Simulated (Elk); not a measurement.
# ZnSe (Stilleite): optical spectra by all-electron TDDFT kernels and BSE

Can a cheap TDDFT kernel stand in for the Bethe-Salpeter equation in ZnSe (Stilleite)?

Program: Elk 11.2.3 (patched build). Level of theory: PBE with a scissors shift, linear response and BSE, all-electron APW+lo. Results are calculated unless marked as measured.

### 1. The starting structure

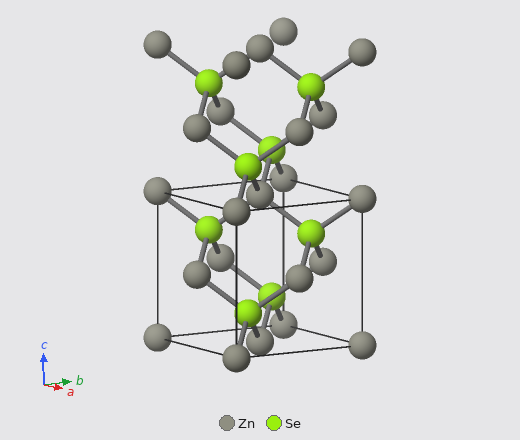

Start, viewed from a free direction; zinc grey, selenium green. 1×1×2 cells are drawn. This picture shows the conventional cell, with its axes. Bonds to atoms that aren't drawn are left out. Some periodic images of atoms are drawn too.

Structure file:

```cif
data_structure
_symmetry_space_group_name_H-M 'P 1'
_symmetry_Int_Tables_number 1
_cell_length_a 4.0076
_cell_length_b 4.0076
_cell_length_c 4.0076
_cell_angle_alpha 60.000
_cell_angle_beta 60.000
_cell_angle_gamma 60.000
_cell_volume 45.51
loop_
_atom_site_label
_atom_site_type_symbol
_atom_site_fract_x
_atom_site_fract_y
_atom_site_fract_z
_atom_site_occupancy
Zn1 Zn 0.00000 0.00000 0.00000 1
Se2 Se 0.25000 0.25000 0.25000 1
```

The cell and positions come from the Crystallography Open Database and are kept as given unless a step says otherwise.

### 2. Ground state

The input, elk.in:

```
tasks
  0

xctype
  20

rgkmax
  8.5

gmaxvr
  18.0

lmaxapw
  10

lmaxo
  8

nxlo
  2

lorbcnd
  .true.

autolinengy
  .true.

tshift
  .false.

ngridk
  6 6 6

swidth
  0.0005

maxscl
  80

sppath
  './'

avec
  -0.0000000000 5.3551058920 5.3551058920
  5.3551058920 -0.0000000000 5.3551058920
  5.3551058920 5.3551058920 0.0000000000

atoms
  2
  'Zn.in'
  1
  0.0000000000 0.0000000000 0.0000000000
  'Se.in'
  1
  0.2500000000 0.2500000000 0.2500000000
```

Run with:

```sh
> OMP_NUM_THREADS=4 elk > log
```

Numbers of over 12 decimals in the logs are rounded to 6 here.

Output:

```text
┌─────────────────────────┐
│ Elk code version 11.2.3 │
└─────────────────────────┘

All units are atomic (Hartree, Bohr, etc.)

┌─────────────────────────────────────────────────┐
│ Ground-state run starting from atomic densities │
└─────────────────────────────────────────────────┘

Lattice vectors :
  -0.000000000       5.355105892       5.355105892
   5.355105892      -0.000000000       5.355105892
   5.355105892       5.355105892       0.000000000

Reciprocal lattice vectors :
 -0.5866536941      0.5866536941      0.5866536941
  0.5866536941     -0.5866536941      0.5866536941
  0.5866536941      0.5866536941     -0.5866536941

Unit cell volume      :    307.1384475
Brillouin zone volume :   0.8076169411

Muffin-tin inner radius fraction :   0.1000000000E-01

Nuclei treated as point charges

Species : 1 (Zn)
 parameters loaded from : Zn.in
 name : zinc
 nuclear charge    :   -30.00000000
 electronic charge :    30.00000000
 atomic mass :    119233.3130
 muffin-tin radius :    2.293828871
 number of radial points in muffin-tin :    993
 inner part over the whole radius :   0.9975822193E-02
 number on inner part of muffin-tin    :    701
 approximate nuclear radius :   0.7484757725E-04
 number of mesh points to nuclear radius :    338
 atomic positions (lattice), magnetic fields (Cartesian) :
  1 :   0.00000000  0.00000000  0.00000000    0.00000000  0.00000000  0.00000000

Species : 2 (Se)
 parameters loaded from : Se.in
 name : selenium
 nuclear charge    :   -34.00000000
 electronic charge :    34.00000000
 atomic mass :    143935.2749
 muffin-tin radius :    2.293828871
 number of radial points in muffin-tin :    993
 inner part over the whole radius :   0.9950132389E-02
 number on inner part of muffin-tin    :    702
 approximate nuclear radius :   0.7785908700E-04
 number of mesh points to nuclear radius :    343
 atomic positions (lattice), magnetic fields (Cartesian) :
  1 :   0.25000000  0.25000000  0.25000000    0.00000000  0.00000000  0.00000000

Total number of atoms per unit cell :    2
Total muffin-tin volume :    101.1117551
 ratio of muffin-tin to unit cell volume :   0.3292057896

Spin treatment :
 spin-unpolarised

Number of Bravais lattice symmetries :   48
Number of crystal symmetries         :   24
Crystal has no inversion symmetry
Complex Hermitian eigensolver will be used

k-point grid :      6     6     6
k-point offset :    0.000000000       0.000000000       0.000000000
k-point set is reduced with full crystal symmetry group
Total number of k-points :       22

Muffin-tin radius times maximum |G+k| :    8.500000000
 using average radius
Maximum |G+k| for APW functions       :    3.705594653
Maximum (1/2)|G+k|²                   :    6.865715866
Maximum |G| for potential and density :    18.00000000
Constant for pseudocharge density :   10
 order of it for each species :   17  17
[...]
core electron kinetic       :      3896.0381706347
 Coulomb                     :     -8383.5960838599
 Coulomb potential           :     -6548.8133611801
 nuclear-nuclear             :     -516.44290637460
 electron-nuclear            :     -9196.1377124698
 Hartree                     :      1328.9845349845
 Madelung                    :     -5109.1894032699
 xc potential                :     -212.11758065465
 exchange                    :     -156.54054375442
 correlation                 :     -3.114542
 electron entropic           :    -0.10212772605001E-11
 total energy                :     -4226.7908757485

Difference between fixed linearisation and Fermi energies (dlefe) :  -0.1558800748

Density of states at Fermi energy :   0.1999572938E-06
 (states/Hartree/unit cell)

Estimated indirect band gap :   0.5794691436E-01
 from k-point 1 to k-point 1
Estimated direct band gap   :   0.5794691436E-01
 at k-point 1

Charges :
 core                        :    30.00000000
 valence                     :    34.00000000
 interstitial                :    3.013734858
 muffin-tins (core leakage)
  species : 1 (Zn)
   atom 1                    :    28.58815754     (  0.1580885861E-03)
  species : 2 (Se)
   atom 1                    :    32.39810760     (  0.1166586776E-03)
 total in muffin-tins        :    60.98626514
 total calculated charge     :    63.99977908
 total charge                :    64.00000000
 error                       :   0.2209241359E-03

[... loops left out ...]

┌──────────────────┐
│ Loop number : 16 │
└──────────────────┘

Energies :
 Fermi                       :     0.141942
 sum of occupied eigenvalues :     -2437.9380179640
 electron kinetic            :      4317.4168874617
 core electron kinetic       :      3895.6016651980
 Coulomb                     :     -8384.0767280187
 Coulomb potential           :     -6547.5647145385
 nuclear-nuclear             :     -516.44290637460
 electron-nuclear            :     -9198.1489158994
 Hartree                     :      1330.5150942554
 Madelung                    :     -5110.2943707494
 xc potential                :     -207.79019088714
 exchange                    :     -156.62806503274
 correlation                 :     -3.116394
 electron entropic           :    -0.10219090199596E-11
 total energy                :     -4226.4042992263

Difference between fixed linearisation and Fermi energies (dlefe) :  -0.1889567390

Density of states at Fermi energy :   0.1999573009E-06
 (states/Hartree/unit cell)

Estimated indirect band gap :   0.4718892414E-01
 from k-point 1 to k-point 1
Estimated direct band gap   :   0.4718892414E-01
 at k-point 1

Charges :
 core                        :    30.00000000
 valence                     :    34.00000000
 interstitial                :    3.005350467
 muffin-tins (core leakage)
  species : 1 (Zn)
   atom 1                    :    28.72584525     (  0.1526544324E-03)
  species : 2 (Se)
   atom 1                    :    32.26880428     (  0.1172793163E-03)
 total in muffin-tins        :    60.99464953
 total calculated charge     :    63.99979321
 total charge                :    64.00000000
 error                       :   0.2067873260E-03

┌──────────────────────────────┐
│ Self-consistent loop stopped │
└──────────────────────────────┘

Warning : core states of species 1 leak from the muffin-tin :   0.1526544324E-03

Warning : core states of species 2 leak from the muffin-tin :   0.1172793163E-03

Wrote STATE.OUT
```

Run time: 22 s. Hardware: 4 threads of Arm Neoverse V1, shared host; peak memory 0.17 GiB.

Gap 1.28 eV, least direct gap 1.28 eV on this mesh.

### 3. TB09 potential

The TB09 potential is fitted to give wider gaps than a GGA at the cost of a density functional; the difference of the two least direct gaps sets the scissors shift.

Changes to elk.in since step 2:

```diff
@@ -4,3 +4,3 @@
 xctype
-  20
+  100 208 12
 
@@ -18,9 +18,3 @@
 
-nxlo
-  2
-
 lorbcnd
-  .true.
-
-autolinengy
   .true.
@@ -37,3 +31,12 @@
 maxscl
-  80
+  35
+
+mixtype
+  3
+
+epspot
+  1.e-5
+
+epsengy
+  1.0
```

Run with:

```sh
> OMP_NUM_THREADS=4 elk > log
```

Output:

```text
┌─────────────────────────┐
│ Elk code version 11.2.3 │
└─────────────────────────┘

All units are atomic (Hartree, Bohr, etc.)

┌─────────────────────────────────────────────────┐
│ Ground-state run starting from atomic densities │
└─────────────────────────────────────────────────┘

Lattice vectors :
  -0.000000000       5.355105892       5.355105892
   5.355105892      -0.000000000       5.355105892
   5.355105892       5.355105892       0.000000000

Reciprocal lattice vectors :
 -0.5866536941      0.5866536941      0.5866536941
[...]
species : 2 (Se)
   atom 1                    :    32.39792214     (  0.1076004809E-03)
 total in muffin-tins        :    61.02142302
 total calculated charge     :    63.99983831
 total charge                :    64.00000000
 error                       :   0.1616883703E-03

Tran-Blaha '09 constant c :    1.272356169

┌──────────────────────────────┐
│ Self-consistent loop stopped │
└──────────────────────────────┘

Warning : core states of species 1 leak from the muffin-tin :   0.1304376688E-03

Warning : core states of species 2 leak from the muffin-tin :   0.1076004809E-03

Wrote STATE.OUT
[key lines of the parts left out:]
total energy                :     -4066.3010952781
```

The job ended after 73 s (4 threads; peak memory 0.22 GiB).

Gap 2.84 eV, least direct gap 2.84 eV on this mesh. The potential's own target was not met, but the gap had settled. The shift taken is 1.555 eV.

### 4. Shifted mesh for spectra

Spectra converge faster on a mesh shifted off the symmetry points, so the states are solved again there.

Changes to elk.in since step 3:

```diff
@@ -4,3 +4,3 @@
 xctype
-  100 208 12
+  20
 
@@ -18,3 +18,9 @@
 
+nxlo
+  2
+
 lorbcnd
+  .true.
+
+autolinengy
   .true.
@@ -25,3 +31,3 @@
 ngridk
-  6 6 6
+  4 4 4
 
@@ -31,12 +37,9 @@
 maxscl
-  35
+  80
 
-mixtype
-  3
+vkloff
+  0.05 0.15 0.25
 
-epspot
-  1.e-5
-
-epsengy
-  1.0
+nempty
+  10
```

Run with:

```sh
> OMP_NUM_THREADS=4 elk > log
```

Output:

```text
┌─────────────────────────┐
│ Elk code version 11.2.3 │
└─────────────────────────┘

All units are atomic (Hartree, Bohr, etc.)

┌─────────────────────────────────────────────────┐
│ Ground-state run starting from atomic densities │
└─────────────────────────────────────────────────┘

Lattice vectors :
  -0.000000000       5.355105892       5.355105892
   5.355105892      -0.000000000       5.355105892
   5.355105892       5.355105892       0.000000000

Reciprocal lattice vectors :
 -0.5866536941      0.5866536941      0.5866536941
[...]
species : 1 (Zn)
   atom 1                    :    28.72476340     (  0.1526569684E-03)
  species : 2 (Se)
   atom 1                    :    32.27281494     (  0.1173268772E-03)
 total in muffin-tins        :    60.99757834
 total calculated charge     :    63.99979533
 total charge                :    64.00000000
 error                       :   0.2046727511E-03

┌──────────────────────────────┐
│ Self-consistent loop stopped │
└──────────────────────────────┘

Warning : core states of species 1 leak from the muffin-tin :   0.1526569684E-03

Warning : core states of species 2 leak from the muffin-tin :   0.1173268772E-03

Wrote STATE.OUT
[key lines of the parts left out:]
total energy                :     -4226.4031596654
```

It took 51 s on 4 threads; peak memory 0.18 GiB; 3.2 min of CPU time.

Gap 1.67 eV, least direct gap 1.67 eV on this mesh.

### 5. Independent particles

The simplest spectrum: a sum over transitions, no local fields.

Changes to elk.in since step 4:

```diff
@@ -1,3 +1,4 @@
 tasks
-  0
+  120
+  121
 
@@ -33,8 +34,2 @@
 
-swidth
-  0.0005
-
-maxscl
-  80
-
 vkloff
@@ -44,2 +39,20 @@
   10
+
+swidth
+  0.00551
+
+scissor
+  0.05715
+
+gmaxrf
+  2.5
+
+wplot
+  236 100 0
+  0.0 0.4351
+
+optcomp
+  1 1
+  2 2
+  3 3
```

Run with:

```sh
> OMP_NUM_THREADS=4 elk > log
```

Output:

```text
┌─────────────────────────────────┐
│ Elk code version 11.2.3 started │
└─────────────────────────────────┘

Info(readinput): the functional depends on the density's gradient
 muffin-tin radial points multiplied by    2.00000
 (not where nrmtscf is given)

┌────────────────────┐
│ Current task : 120 │
└────────────────────┘
Info(checkmt): changed muffin-tin radius of species 1 (Zn) from   2.4000 to   2.2938
Info(checkmt): changed muffin-tin radius of species 2 (Se) from   2.4000 to   2.2938

Info(genpmat): 1 of 64 k-points
Info(genpmat): 4 of 64 k-points
[... further progress lines ...]

Info(writepmat):
 momentum matrix elements written to file PMAT.OUT

┌────────────────────┐
│ Current task : 121 │
└────────────────────┘
Info(dielectric): 1 of 64 k-points
Info(dielectric): 4 of 64 k-points
[... further progress lines ...]

Info(dielectric):
 dielectric tensor written to EPSILON_ij.OUT
 optical conductivity written to SIGMA_ij.OUT
 for components
  i = 1, j = 1
  i = 2, j = 2
  i = 3, j = 3

┌──────────────────┐
│ Elk code stopped │
└──────────────────┘
```

Wall time 2 s (4 threads); peak memory 0.12 GiB.

ε(0) = 7.09, tallest peak 27.3 at 6.92 eV.

### 6. RPA with local fields

Local fields come in through the Hartree kernel.

Changes to elk.in since step 5:

```diff
@@ -1,4 +1,3 @@
 tasks
-  120
-  121
+  320
 
@@ -47,3 +46,3 @@
 gmaxrf
-  2.5
+  1.5
 
@@ -57,2 +56,5 @@
   3 3
+
+fxctype
+  1
```

Run with:

```sh
> OMP_NUM_THREADS=4 elk > log
```

Output:

```text
┌─────────────────────────────────┐
│ Elk code version 11.2.3 started │
└─────────────────────────────────┘

Info(readinput): the functional depends on the density's gradient
 muffin-tin radial points multiplied by    2.00000
 (not where nrmtscf is given)

┌────────────────────┐
│ Current task : 320 │
└────────────────────┘
Info(checkmt): changed muffin-tin radius of species 1 (Zn) from   2.4000 to   2.2938
Info(checkmt): changed muffin-tin radius of species 2 (Se) from   2.4000 to   2.2938
Info(tddftlr): 1 of 64 k-points
Info(tddftlr): 2 of 64 k-points
[... further progress lines ...]

Info(tddftlr):
 Dielectric tensor written to EPSILON_TDDFT_ij.OUT
 Inverse written to EPSINV_TDDFT_ij.OUT
 Macroscopic part written to EPSM_TDDFT_ij.OUT
 for components
  i = 1, j = 1
  i = 2, j = 2
  i = 3, j = 3

 Faraday angle parameters Δδ and Δβ written to FARADAY.OUT
 MOKE Kerr angle written to KERR_TDDFT.OUT
 Magnetic linear dichroism (MLD) spectrum written to MLD.OUT

 Note that the q-vector is zero and therefore the head of the
 tensor is a 3 × 3 matrix and the wings are 3 × ngrf matrices

┌──────────────────┐
│ Elk code stopped │
└──────────────────┘
```

The job ended after 6.5 s (4 threads; peak memory 0.13 GiB).

ε(0) = 6.59, tallest peak 22.4 at 6.97 eV.

### 7. Bootstrap kernel

The bootstrap kernel is long-ranged and tied to the screening, and can bind an exciton.

Changes to elk.in since step 6:

```diff
@@ -58,3 +58,3 @@
 fxctype
-  1
+  210
```

Run with:

```sh
> OMP_NUM_THREADS=4 elk > log
```

Output:

```text
┌─────────────────────────────────┐
│ Elk code version 11.2.3 started │
└─────────────────────────────────┘

Info(readinput): the functional depends on the density's gradient
 muffin-tin radial points multiplied by    2.00000
 (not where nrmtscf is given)

┌────────────────────┐
│ Current task : 320 │
└────────────────────┘
Info(checkmt): changed muffin-tin radius of species 1 (Zn) from   2.4000 to   2.2938
Info(checkmt): changed muffin-tin radius of species 2 (Se) from   2.4000 to   2.2938
Info(tddftlr): 1 of 64 k-points
Info(tddftlr): 2 of 64 k-points
[... further progress lines ...]
Info(tddftlr): done 10 bootstrap iterations
 head of matrix v⁻¹⸍² f_xc v⁻¹⸍² :   0.1224749369
  multiplied by -4π gives α :   -1.539065449

Info(tddftlr):
 Dielectric tensor written to EPSILON_TDDFT_ij.OUT
 Inverse written to EPSINV_TDDFT_ij.OUT
 Macroscopic part written to EPSM_TDDFT_ij.OUT
 for components
  i = 1, j = 1
  i = 2, j = 2
  i = 3, j = 3

 Faraday angle parameters Δδ and Δβ written to FARADAY.OUT
 MOKE Kerr angle written to KERR_TDDFT.OUT
 Magnetic linear dichroism (MLD) spectrum written to MLD.OUT

 Note that the q-vector is zero and therefore the head of the
 tensor is a 3 × 3 matrix and the wings are 3 × ngrf matrices

┌──────────────────┐
│ Elk code stopped │
└──────────────────┘
```

It took 6.5 s on 4 threads; peak memory 0.13 GiB; 25 s of CPU time.

ε(0) = 7.33, tallest peak 22.7 at 6.82 eV.

### 8. Adiabatic LDA kernel

A local kernel lacks the 1/q² term that binds excitons in a solid.

Changes to elk.in since step 7:

```diff
@@ -58,3 +58,3 @@
 fxctype
-  210
+  3
```

Run with:

```sh
> OMP_NUM_THREADS=4 elk > log
```

Output:

```text
┌─────────────────────────────────┐
│ Elk code version 11.2.3 started │
└─────────────────────────────────┘

Info(readinput): the functional depends on the density's gradient
 muffin-tin radial points multiplied by    2.00000
 (not where nrmtscf is given)

┌────────────────────┐
│ Current task : 320 │
└────────────────────┘
Info(checkmt): changed muffin-tin radius of species 1 (Zn) from   2.4000 to   2.2938
Info(checkmt): changed muffin-tin radius of species 2 (Se) from   2.4000 to   2.2938
Info(tddftlr): 1 of 64 k-points
Info(tddftlr): 3 of 64 k-points
[... further progress lines ...]

Info(tddftlr):
 Dielectric tensor written to EPSILON_TDDFT_ij.OUT
 Inverse written to EPSINV_TDDFT_ij.OUT
 Macroscopic part written to EPSM_TDDFT_ij.OUT
 for components
  i = 1, j = 1
  i = 2, j = 2
  i = 3, j = 3

 Faraday angle parameters Δδ and Δβ written to FARADAY.OUT
 MOKE Kerr angle written to KERR_TDDFT.OUT
 Magnetic linear dichroism (MLD) spectrum written to MLD.OUT

 Note that the q-vector is zero and therefore the head of the
 tensor is a 3 × 3 matrix and the wings are 3 × ngrf matrices

┌──────────────────┐
│ Elk code stopped │
└──────────────────┘
```

Run time: 8.2 s. Hardware: 4 threads; peak memory 0.13 GiB; 26 s of CPU time.

ε(0) = 6.72, tallest peak 23.4 at 6.97 eV.

### 9. Inverse dielectric matrix

The static inverse dielectric matrix screens the electron-hole attraction in the next steps.

Changes to elk.in since step 8:

```diff
@@ -1,3 +1,3 @@
 tasks
-  320
+  180
 
@@ -46,3 +46,3 @@
 gmaxrf
-  1.5
+  2.5
 
@@ -56,5 +56,2 @@
   3 3
-
-fxctype
-  3
```

Run with:

```sh
> OMP_NUM_THREADS=4 elk > log
```

Output:

```text
┌─────────────────────────────────┐
│ Elk code version 11.2.3 started │
└─────────────────────────────────┘

Info(readinput): the functional depends on the density's gradient
 muffin-tin radial points multiplied by    2.00000
 (not where nrmtscf is given)

┌────────────────────┐
│ Current task : 180 │
└────────────────────┘
Info(checkmt): changed muffin-tin radius of species 1 (Zn) from   2.4000 to   2.2938
Info(checkmt): changed muffin-tin radius of species 2 (Se) from   2.4000 to   2.2938

Info(epsinv): 1 of 10 q-points
Info(epsinv): 2 of 10 q-points
[... further progress lines ...]

Info(writeepsinv):
 inverse RPA dielectric function, ϵ⁻¹(G,G',q,w), written to EPSINV.OUT

┌──────────────────┐
│ Elk code stopped │
└──────────────────┘
```

Elapsed: 2 min, on 4 threads; peak memory 0.14 GiB; 7.7 min of CPU time.

(Part 1 of 2 ends here.)

[Paths, hosts, dates, memory and timing lines, banners, echoed tables and standing remarks are left out of the program output.]

[Logs are printed without paths, hosts, clocks, repeated set-up lines and the standing remarks that a program may print on its own settings, such as how far it seeks lower states.]

[Runs of the session that timed out or met a known fault of the program may be left out.]

[Hosts, paths, dates, database ids (printed as entryN), source tags and the programs' standing remarks are cut or masked in the printed files.]
